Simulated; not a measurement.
**AlBCl (doublet): SPW92, PBE, r2SCAN, B97M-V, PBE0, B3LYP over vertical spin and charge gaps and displaced geometries, cc-pVDZ**

How well do these functionals follow the top wave-function level for AlBCl (doublet) over vertical spin and charge gaps and displaced geometries?

Method: cc-pVDZ, all electrons in the functionals; program: unnamed code, Gaussian basis.

Plan: SPW92, PBE, r2SCAN, B97M-V, PBE0, B3LYP, at charge 0, doublet; charge 0, quartet; charge 1, singlet; charge 1, triplet; displaced geometry v1; displaced geometry v2 (not every functional at every point).

19 further runs of the same task are left out: 3 for a known fault of the program, 5 that didn't finish, 11 set aside as unsound or not needed.

**1. The geometry**

The geometry is a PBE0/def2-TZVP stationary point (not a proven minimum).

3 atoms, charge 0, spin multiplicity 2.

Atoms are counted from 1 here; the program's logs count them from 0.

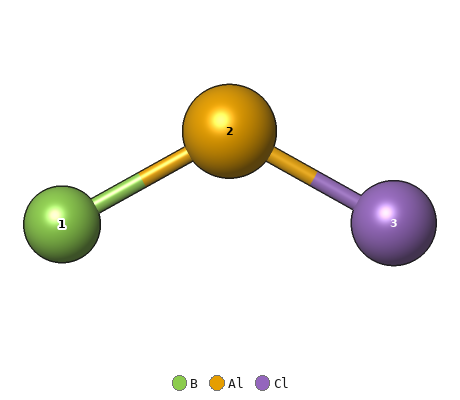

The structure; boron green, aluminium amber, chlorine purple; atoms are numbered from 1 in the order of the file.

Geometry (Å):

```csv
atom,x (Å),y (Å),z (Å)
B1,0.0000,0.7619,-2.4068
Al2,0.0000,-0.5533,-0.7069
Cl3,0.0000,0.1888,1.2719
```

No dispersion term is added; B97M-V holds VV10 nonlocal correlation. B3LYP takes the VWN-RPA correlation.

The geometry shown and the zero of energy belong to the point charge 0, doublet. The yardstick, RCCSDT(Q), and other wave-function levels (R restricted, U unrestricted, valence and pair active spaces) come from earlier runs.

**2. SPW92, charge 0, doublet**

Input file in.yaml:

```yaml
crystal:
  periodic: [false, false, false]
  atoms:
    - {symbol: B, position_ang: [0.000000, 0.761887, -2.406751]}
    - {symbol: Al, position_ang: [0.000000, -0.553323, -0.706867]}
    - {symbol: Cl, position_ang: [0.000000, 0.188778, 1.271874]}
basis:
  gaussian: {orbitals: cc-pVDZ}
magnetization: {spin_polarized: true, initial_magnetization: 1}
hamiltonian: {xc: {name: SPW92}}
```

Command:

```console
$ dft run in.yaml --threads 1 --pin off --events-out ev --progress --plain --max-ram 2393MiB
```

What it wrote (excerpt; [...] marks lines left out):

```text
Functional definition: SPW92
  name "SPW92"
  cite "Dirac, Proc. Camb. Phil. Soc. 26, 376 (1930) doi:10.1017/S0305004100016108"
  cite "Slater, Phys. Rev. 81, 385 (1951) doi:10.1103/PhysRev.81.385"
  cite "Perdew & Wang, Phys. Rev. B 45, 13244 (1992) doi:10.1103/PhysRevB.45.13244"
[...]
509 factors; integrals over basis functions are off by at most 7.2e-4 eV
[...]
mean field -19715.64792752 eV, -724.5366975901 hartree, gradient 1.8e-6 eV, S^2 0.796133; 10 other end points of the search recorded, 0 dependent functions left out
reference -19715.64795538 eV, -724.5366986141 hartree; 18, 17 occupied and 32, 33 virtual orbitals, 509 factors
Total energy: -19715.64795538 eV, -724.5366986141 hartree
```

Run time: 2.9 s. Hardware: 1 thread of Intel Xeon Platinum 8259CL at 2.50GHz, shared host.

From the report: ⟨S²⟩ of the determinant 0.796 (pure doublet: 0.75).

**3. SPW92, charge 0, quartet**

in.yaml: that of step 2 with these lines changed.

```diff
@@ -8,3 +8,3 @@
   gaussian: {orbitals: cc-pVDZ}
-magnetization: {spin_polarized: true, initial_magnetization: 1}
+magnetization: {spin_polarized: true, initial_magnetization: 3}
 hamiltonian: {xc: {name: SPW92}}
```

The command is unchanged.

What it wrote (excerpt; [...] marks lines left out):

```text
Functional definition: SPW92
  name "SPW92"
  cite "Dirac, Proc. Camb. Phil. Soc. 26, 376 (1930) doi:10.1017/S0305004100016108"
  cite "Slater, Phys. Rev. 81, 385 (1951) doi:10.1103/PhysRev.81.385"
  cite "Perdew & Wang, Phys. Rev. B 45, 13244 (1992) doi:10.1103/PhysRevB.45.13244"
[...]
509 factors; integrals over basis functions are off by at most 7.2e-4 eV
[...]
mean field -19714.95666432 eV, -724.5112941361 hartree, gradient 1.9e-5 eV, S^2 3.753045; 5 other end points of the search recorded, 0 dependent functions left out
reference -19714.95669281 eV, -724.5112951833 hartree; 19, 16 occupied and 31, 34 virtual orbitals, 509 factors
Total energy: -19714.95669281 eV, -724.5112951833 hartree
```

Wall time 2.1 s (1 thread of Intel Xeon Platinum 8259CL at 2.50GHz, shared host).

From the report: ⟨S²⟩ of the determinant 3.753 (pure quartet: 3.75).

From charge 0, doublet: +66.7 kJ/mol.

**4. PBE, charge 0, doublet**

in.yaml: that of step 3 with these lines changed.

```diff
@@ -8,3 +8,4 @@
   gaussian: {orbitals: cc-pVDZ}
-magnetization: {spin_polarized: true, initial_magnetization: 3}
-hamiltonian: {xc: {name: SPW92}}
+magnetization: {spin_polarized: true, initial_magnetization: 1}
+hamiltonian: {xc: {name: PBE}}
+output: {orbitals: {seedname: orbitals}}
```

The command is unchanged.

What it wrote (excerpt; [...] marks lines left out):

```text
Functional definition: PBE
  name "PBE"
  cite "Perdew, Burke & Ernzerhof, Phys. Rev. Lett. 77, 3865 (1996) doi:10.1103/PhysRevLett.77.3865"
  parent pbe
[...]
509 factors; integrals over basis functions are off by at most 7.2e-4 eV
[...]
mean field -19782.81502433 eV, -727.0050428704 hartree, gradient 6.7e-6 eV, S^2 0.902772; 10 other end points of the search recorded, 0 dependent functions left out
reference -19782.81505537 eV, -727.0050440113 hartree; 18, 17 occupied and 32, 33 virtual orbitals, 509 factors
Total energy: -19782.81505537 eV, -727.0050440113 hartree
```

Wall time 8 s (1 thread of Intel Xeon Platinum 8259CL at 2.50GHz, shared host).

From the report: ⟨S²⟩ of the determinant 0.903 (pure doublet: 0.75).

**5. PBE, charge 0, quartet**

in.yaml: that of step 4 with these lines changed.

```diff
@@ -8,3 +8,3 @@
   gaussian: {orbitals: cc-pVDZ}
-magnetization: {spin_polarized: true, initial_magnetization: 1}
+magnetization: {spin_polarized: true, initial_magnetization: 3}
 hamiltonian: {xc: {name: PBE}}
```

The command is unchanged.

What it wrote (excerpt; [...] marks lines left out):

```text
Functional definition: PBE
  name "PBE"
  cite "Perdew, Burke & Ernzerhof, Phys. Rev. Lett. 77, 3865 (1996) doi:10.1103/PhysRevLett.77.3865"
  parent pbe
[...]
509 factors; integrals over basis functions are off by at most 7.2e-4 eV
[...]
mean field -19782.19002836 eV, -726.9820746921 hartree, gradient 6.8e-5 eV, S^2 3.758041; 5 other end points of the search recorded, 0 dependent functions left out
reference -19782.19006285 eV, -726.9820759597 hartree; 19, 16 occupied and 31, 34 virtual orbitals, 509 factors
Total energy: -19782.19006285 eV, -726.9820759597 hartree
```

Run time: 3.7 s. Hardware: 1 thread of Intel Xeon Platinum 8259CL at 2.50GHz, shared host.

From the report: ⟨S²⟩ of the determinant 3.758 (pure quartet: 3.75).

From charge 0, doublet: +60.3 kJ/mol.

**6. PBE, charge 1, singlet**

in.yaml: that of step 5 with these lines changed.

```diff
@@ -8,3 +8,4 @@
   gaussian: {orbitals: cc-pVDZ}
-magnetization: {spin_polarized: true, initial_magnetization: 3}
+total_charge: 1
+magnetization: {spin_polarized: true, initial_magnetization: 0}
 hamiltonian: {xc: {name: PBE}}
```

The command is unchanged.

What it wrote (excerpt; [...] marks lines left out):

```text
Functional definition: PBE
  name "PBE"
  cite "Perdew, Burke & Ernzerhof, Phys. Rev. Lett. 77, 3865 (1996) doi:10.1103/PhysRevLett.77.3865"
  parent pbe
[...]
509 factors; integrals over basis functions are off by at most 7.2e-4 eV
[...]
mean field -19774.96321873 eV, -726.7164943370 hartree, gradient 9.0e-6 eV, S^2 0.283060; 17 other end points of the search recorded, 0 dependent functions left out
reference -19774.96325251 eV, -726.7164955781 hartree; 17, 17 occupied and 33, 33 virtual orbitals, 509 factors
Total energy: -19774.96325251 eV, -726.7164955781 hartree
```

Wall time 16 s (1 thread of Intel Xeon Platinum 8259CL at 2.50GHz, shared host).

From the report: ⟨S²⟩ of the determinant 0.283 (pure singlet: 0.00).

From charge 0, doublet: +757.6 kJ/mol.

**7. PBE, charge 1, triplet**

in.yaml: that of step 6 with these lines changed.

```diff
@@ -9,3 +9,3 @@
 total_charge: 1
-magnetization: {spin_polarized: true, initial_magnetization: 0}
+magnetization: {spin_polarized: true, initial_magnetization: 2}
 hamiltonian: {xc: {name: PBE}}
```

Launched as before.

What it wrote (excerpt; [...] marks lines left out):

```text
Functional definition: PBE
  name "PBE"
  cite "Perdew, Burke & Ernzerhof, Phys. Rev. Lett. 77, 3865 (1996) doi:10.1103/PhysRevLett.77.3865"
  parent pbe
[...]
509 factors; integrals over basis functions are off by at most 7.2e-4 eV
[...]
mean field -19774.35627579 eV, -726.6941895953 hartree, gradient 5.5e-6 eV, S^2 2.012061; 11 other end points of the search recorded, 0 dependent functions left out
reference -19774.35631105 eV, -726.6941908908 hartree; 18, 16 occupied and 32, 34 virtual orbitals, 509 factors
Total energy: -19774.35631105 eV, -726.6941908908 hartree
```

Wall time 8.5 s (1 thread of Intel Xeon Platinum 8259CL at 2.50GHz, shared host).

From the report: ⟨S²⟩ of the determinant 2.012 (pure triplet: 2.00).

From charge 0, doublet: +816.1 kJ/mol.

**8. PBE, displaced geometry v1**

Input file in.yaml:

```yaml
crystal:
  periodic: [false, false, false]
  atoms:
    - {symbol: B, position_ang: [-0.022506, 0.746939, -2.376618]}
    - {symbol: Al, position_ang: [-0.023339, -0.584413, -0.687887]}
    - {symbol: Cl, position_ang: [0.024625, 0.216998, 1.248241]}
basis:
  gaussian: {orbitals: cc-pVDZ}
magnetization: {spin_polarized: true, initial_magnetization: 1}
hamiltonian: {xc: {name: PBE}}
output: {orbitals: {seedname: orbitals}}
```

Launched as before.

What it wrote (excerpt; [...] marks lines left out):

```text
Functional definition: PBE
  name "PBE"
  cite "Perdew, Burke & Ernzerhof, Phys. Rev. Lett. 77, 3865 (1996) doi:10.1103/PhysRevLett.77.3865"
  parent pbe
[...]
509 factors; integrals over basis functions are off by at most 7.1e-4 eV
[...]
mean field -19782.79729623 eV, -727.0043913748 hartree, gradient 4.5e-6 eV, S^2 0.897154; 10 other end points of the search recorded, 0 dependent functions left out
reference -19782.79732720 eV, -727.0043925131 hartree; 18, 17 occupied and 32, 33 virtual orbitals, 509 factors
Total energy: -19782.79732720 eV, -727.0043925131 hartree
```

Run time: 9 s. Hardware: 1 thread of Intel Xeon Platinum 8259CL at 2.50GHz, shared host.

From the report: ⟨S²⟩ of the determinant 0.897 (pure doublet: 0.75).

From charge 0, doublet: +1.7 kJ/mol.

**9. PBE, displaced geometry v2**

Input file in.yaml:

```yaml
crystal:
  periodic: [false, false, false]
  atoms:
    - {symbol: B, position_ang: [0.103452, 0.770443, -2.412674]}
    - {symbol: Al, position_ang: [-0.061422, -0.536393, -0.701196]}
    - {symbol: Cl, position_ang: [0.015199, 0.173284, 1.269364]}
basis:
  gaussian: {orbitals: cc-pVDZ}
magnetization: {spin_polarized: true, initial_magnetization: 1}
hamiltonian: {xc: {name: PBE}}
output: {orbitals: {seedname: orbitals}}
```

The command is unchanged.

What it wrote (excerpt; [...] marks lines left out):

```text
Functional definition: PBE
  name "PBE"
  cite "Perdew, Burke & Ernzerhof, Phys. Rev. Lett. 77, 3865 (1996) doi:10.1103/PhysRevLett.77.3865"
  parent pbe
[...]
509 factors; integrals over basis functions are off by at most 7.2e-4 eV
[...]
mean field -19782.80160749 eV, -727.0045498108 hartree, gradient 7.9e-6 eV, S^2 0.897192; 10 other end points of the search recorded, 0 dependent functions left out
reference -19782.80163860 eV, -727.0045509540 hartree; 18, 17 occupied and 32, 33 virtual orbitals, 509 factors
Total energy: -19782.80163860 eV, -727.0045509540 hartree
```

Run time: 8.5 s. Hardware: 1 thread of Intel Xeon Platinum 8259CL at 2.50GHz, shared host.

From the report: ⟨S²⟩ of the determinant 0.897 (pure doublet: 0.75).

From charge 0, doublet: +1.3 kJ/mol.

**10. r2SCAN, charge 0, doublet**

Input file in.yaml:

```yaml
crystal:
  periodic: [false, false, false]
  atoms:
    - {symbol: B, position_ang: [0.000000, 0.761887, -2.406751]}
    - {symbol: Al, position_ang: [0.000000, -0.553323, -0.706867]}
    - {symbol: Cl, position_ang: [0.000000, 0.188778, 1.271874]}
basis:
  gaussian: {orbitals: cc-pVDZ}
magnetization: {spin_polarized: true, initial_magnetization: 1}
hamiltonian: {xc: {name: r2SCAN}}
output: {forces: true}
```

The command is unchanged.

What it wrote:

```text
Functional definition: r2SCAN
  name "r2SCAN"
  cite "Furness, Kaplan, Ning, Perdew & Sun, J. Phys. Chem. Lett. 11, 8208 (2020) doi:10.1021/acs.jpclett.0c02405"
  cite "Furness, Kaplan, Ning, Perdew & Sun, J. Phys. Chem. Lett. 11, 9248 (2020) doi:10.1021/acs.jpclett.0c03077"
  parent r2scan
  parameter k0 = 0.174
  parameter k1 = 0.065
  parameter a1 = 4.9479
  exchange = r2scan_x(k0 = k0, k1 = k1, a1 = a1)
  correlation = r2scan_c
509 factors; integrals over basis functions are off by at most 7.2e-4 eV
mean field evaluation 1: about -19788.9655 eV, gradient 1.3e1 eV
mean field evaluation 2: about -19778.7177 eV, gradient 2.9e1 eV
mean field evaluation 4: about -19790.5014 eV, gradient 3.5e0 eV
mean field evaluation 8: about -19790.6570 eV, gradient 4.6e-1 eV
mean field evaluation 16: about -19790.7950 eV, gradient 3.3e-5 eV
mean field evaluation 32: about -19790.6132 eV, gradient 2.4e-1 eV
mean field evaluation 64: about -19790.5734 eV, gradient 3.5e-1 eV
mean field evaluation 96: about -19790.6481 eV, gradient 3.7e-6 eV
mean field -19790.79500132 eV, -727.2983016158 hartree, gradient 4.1e-6 eV, S^2 1.283264; 9 other end points of the search recorded, 0 dependent functions left out
the calculation of the forces begins
reference -19790.79501308 eV, -727.2983020479 hartree; 18, 17 occupied and 32, 33 virtual orbitals, 509 factors
Total energy: -19790.79501308 eV, -727.2983020479 hartree
Atom 0 at     0.000000     0.761887    -2.406751 Å, force    -0.000000    -0.051112     0.050241 eV/Å
Atom 1 at     0.000000    -0.553323    -0.706867 Å, force     0.000000    -0.130732    -0.563147 eV/Å
Atom 2 at     0.000000     0.188778     1.271874 Å, force     0.000000     0.181844     0.512907 eV/Å
Dipole moment:    -0.000000    -0.297702    -0.122870 e Å
```

It took 20 s on 1 thread of Intel Xeon Platinum 8259CL at 2.50GHz, shared host.

From the report: ⟨S²⟩ of the determinant 1.283 (pure doublet: 0.75). The determinant is far from a pure spin state, so its energy mixes those of several spin states (harmless only where they are near-degenerate, as at dissociation).

**11. r2SCAN, charge 0, quartet**

in.yaml: that of step 10 with these lines changed.

```diff
@@ -8,4 +8,3 @@
   gaussian: {orbitals: cc-pVDZ}
-magnetization: {spin_polarized: true, initial_magnetization: 1}
+magnetization: {spin_polarized: true, initial_magnetization: 3}
 hamiltonian: {xc: {name: r2SCAN}}
-output: {forces: true}
```

Launched as before.

What it wrote (excerpt; [...] marks lines left out):

```text
Functional definition: r2SCAN
  name "r2SCAN"
  cite "Furness, Kaplan, Ning, Perdew & Sun, J. Phys. Chem. Lett. 11, 8208 (2020) doi:10.1021/acs.jpclett.0c02405"
  cite "Furness, Kaplan, Ning, Perdew & Sun, J. Phys. Chem. Lett. 11, 9248 (2020) doi:10.1021/acs.jpclett.0c03077"
  parent r2scan
[...]
509 factors; integrals over basis functions are off by at most 7.2e-4 eV
[...]
mean field -19790.37733986 eV, -727.2829528404 hartree, gradient 3.6e-5 eV, S^2 3.771795; 5 other end points of the search recorded, 0 dependent functions left out
reference -19790.37735233 eV, -727.2829532985 hartree; 19, 16 occupied and 31, 34 virtual orbitals, 509 factors
Total energy: -19790.37735233 eV, -727.2829532985 hartree
```

Run time: 8 s. Hardware: 1 thread of Intel Xeon Platinum 8259CL at 2.50GHz, shared host.

From the report: ⟨S²⟩ of the determinant 3.772 (pure quartet: 3.75).

From charge 0, doublet: +40.3 kJ/mol.

**12. r2SCAN, charge 1, singlet**

in.yaml: that of step 11 with these lines changed.

```diff
@@ -8,3 +8,4 @@
   gaussian: {orbitals: cc-pVDZ}
-magnetization: {spin_polarized: true, initial_magnetization: 3}
+total_charge: 1
+magnetization: {spin_polarized: true, initial_magnetization: 0}
 hamiltonian: {xc: {name: r2SCAN}}
```

Same command.

What it wrote (excerpt; [...] marks lines left out):

```text
Functional definition: r2SCAN
  name "r2SCAN"
  cite "Furness, Kaplan, Ning, Perdew & Sun, J. Phys. Chem. Lett. 11, 8208 (2020) doi:10.1021/acs.jpclett.0c02405"
  cite "Furness, Kaplan, Ning, Perdew & Sun, J. Phys. Chem. Lett. 11, 9248 (2020) doi:10.1021/acs.jpclett.0c03077"
  parent r2scan
[...]
509 factors; integrals over basis functions are off by at most 7.2e-4 eV
[...]
mean field -19782.78999542 eV, -727.0041230748 hartree, gradient 6.9e-6 eV, S^2 0.577996; 10 other end points of the search recorded, 0 dependent functions left out
reference -19782.79000773 eV, -727.0041235275 hartree; 17, 17 occupied and 33, 33 virtual orbitals, 509 factors
Total energy: -19782.79000773 eV, -727.0041235275 hartree
```

Wall time 29 s (1 thread of Intel Xeon Platinum 8259CL at 2.50GHz, shared host).

From the report: ⟨S²⟩ of the determinant 0.578 (pure singlet: 0.00). The determinant is far from a pure spin state, so its energy mixes those of several spin states (harmless only where they are near-degenerate, as at dissociation).

From charge 0, doublet: +772.4 kJ/mol.

**13. r2SCAN, charge 1, triplet**

in.yaml: that of step 12 with these lines changed.

```diff
@@ -9,3 +9,4 @@
 total_charge: 1
-magnetization: {spin_polarized: true, initial_magnetization: 0}
+magnetization: {spin_polarized: true, initial_magnetization: 2}
 hamiltonian: {xc: {name: r2SCAN}}
+output: {forces: true}
```

Same command.

What it wrote:

```text
Functional definition: r2SCAN
  name "r2SCAN"
  cite "Furness, Kaplan, Ning, Perdew & Sun, J. Phys. Chem. Lett. 11, 8208 (2020) doi:10.1021/acs.jpclett.0c02405"
  cite "Furness, Kaplan, Ning, Perdew & Sun, J. Phys. Chem. Lett. 11, 9248 (2020) doi:10.1021/acs.jpclett.0c03077"
  parent r2scan
  parameter k0 = 0.174
  parameter k1 = 0.065
  parameter a1 = 4.9479
  exchange = r2scan_x(k0 = k0, k1 = k1, a1 = a1)
  correlation = r2scan_c
509 factors; integrals over basis functions are off by at most 7.2e-4 eV
mean field evaluation 1: about -19777.9691 eV, gradient 2.5e1 eV
mean field evaluation 2: about -19685.3688 eV, gradient 1.0e2 eV
mean field evaluation 4: about -19780.6304 eV, gradient 1.2e1 eV
mean field evaluation 8: about -19782.4012 eV, gradient 1.9e-1 eV
mean field evaluation 16: about -19782.4019 eV, gradient 4.2e-4 eV
mean field evaluation 32: about -19782.3617 eV, gradient 3.0e-4 eV
mean field evaluation 64: about -19782.4002 eV, gradient 5.4e-2 eV
mean field -19782.40190054 eV, -726.9898608513 hartree, gradient 8.6e-6 eV, S^2 2.024758; 6 other end points of the search recorded, 0 dependent functions left out
the calculation of the forces begins
reference -19782.40191335 eV, -726.9898613220 hartree; 18, 16 occupied and 32, 34 virtual orbitals, 509 factors
Total energy: -19782.40191335 eV, -726.9898613220 hartree
Atom 0 at     0.000000     0.761887    -2.406751 Å, force    -0.000000    -0.571498     0.284025 eV/Å
Atom 1 at     0.000000    -0.553323    -0.706867 Å, force     0.000000     1.162939     0.487272 eV/Å
Atom 2 at     0.000000     0.188778     1.271874 Å, force     0.000000    -0.591441    -0.771297 eV/Å
Dipole moment:    -0.000000    -0.426881    -1.250176 e Å
```

Wall time 16 s (1 thread of Intel Xeon Platinum 8259CL at 2.50GHz, shared host).

From the report: ⟨S²⟩ of the determinant 2.025 (pure triplet: 2.00).

From charge 0, doublet: +809.8 kJ/mol.

**14. r2SCAN, displaced geometry v1**

Input file in.yaml:

```yaml
crystal:
  periodic: [false, false, false]
  atoms:
    - {symbol: B, position_ang: [-0.022506, 0.746939, -2.376618]}
    - {symbol: Al, position_ang: [-0.023339, -0.584413, -0.687887]}
    - {symbol: Cl, position_ang: [0.024625, 0.216998, 1.248241]}
basis:
  gaussian: {orbitals: cc-pVDZ}
magnetization: {spin_polarized: true, initial_magnetization: 1}
hamiltonian: {xc: {name: r2SCAN}}
output: {forces: true}
```

The command is unchanged.

What it wrote:

```text
Functional definition: r2SCAN
  name "r2SCAN"
  cite "Furness, Kaplan, Ning, Perdew & Sun, J. Phys. Chem. Lett. 11, 8208 (2020) doi:10.1021/acs.jpclett.0c02405"
  cite "Furness, Kaplan, Ning, Perdew & Sun, J. Phys. Chem. Lett. 11, 9248 (2020) doi:10.1021/acs.jpclett.0c03077"
  parent r2scan
  parameter k0 = 0.174
  parameter k1 = 0.065
  parameter a1 = 4.9479
  exchange = r2scan_x(k0 = k0, k1 = k1, a1 = a1)
  correlation = r2scan_c
509 factors; integrals over basis functions are off by at most 7.1e-4 eV
mean field evaluation 1: about -19788.9508 eV, gradient 1.3e1 eV
mean field evaluation 2: about -19778.7552 eV, gradient 2.8e1 eV
mean field evaluation 4: about -19790.4945 eV, gradient 3.5e0 eV
mean field evaluation 8: about -19790.6467 eV, gradient 4.6e-1 eV
mean field evaluation 16: about -19790.7811 eV, gradient 2.9e-5 eV
mean field evaluation 32: about -19790.5913 eV, gradient 1.0e0 eV
mean field evaluation 64: about -19790.5251 eV, gradient 3.0e-2 eV
mean field -19790.78114140 eV, -727.2977922732 hartree, gradient 5.1e-6 eV, S^2 1.279108; 9 other end points of the search recorded, 0 dependent functions left out
the calculation of the forces begins
reference -19790.78115318 eV, -727.2977927062 hartree; 18, 17 occupied and 32, 33 virtual orbitals, 509 factors
Total energy: -19790.78115318 eV, -727.2977927062 hartree
Atom 0 at    -0.022506     0.746939    -2.376618 Å, force    -0.000753    -0.064777     0.037868 eV/Å
Atom 1 at    -0.023339    -0.584413    -0.687887 Å, force    -0.018394    -0.235368    -0.836579 eV/Å
Atom 2 at     0.024625     0.216998     1.248241 Å, force     0.019146     0.300145     0.798711 eV/Å
Dipole moment:    -0.008123    -0.302194    -0.110264 e Å
```

Wall time 21 s (1 thread of Intel Xeon Platinum 8259CL at 2.50GHz, shared host).

From the report: ⟨S²⟩ of the determinant 1.279 (pure doublet: 0.75). The determinant is far from a pure spin state, so its energy mixes those of several spin states (harmless only where they are near-degenerate, as at dissociation).

From charge 0, doublet: +1.3 kJ/mol.

(Continued in part 2 of 3.)
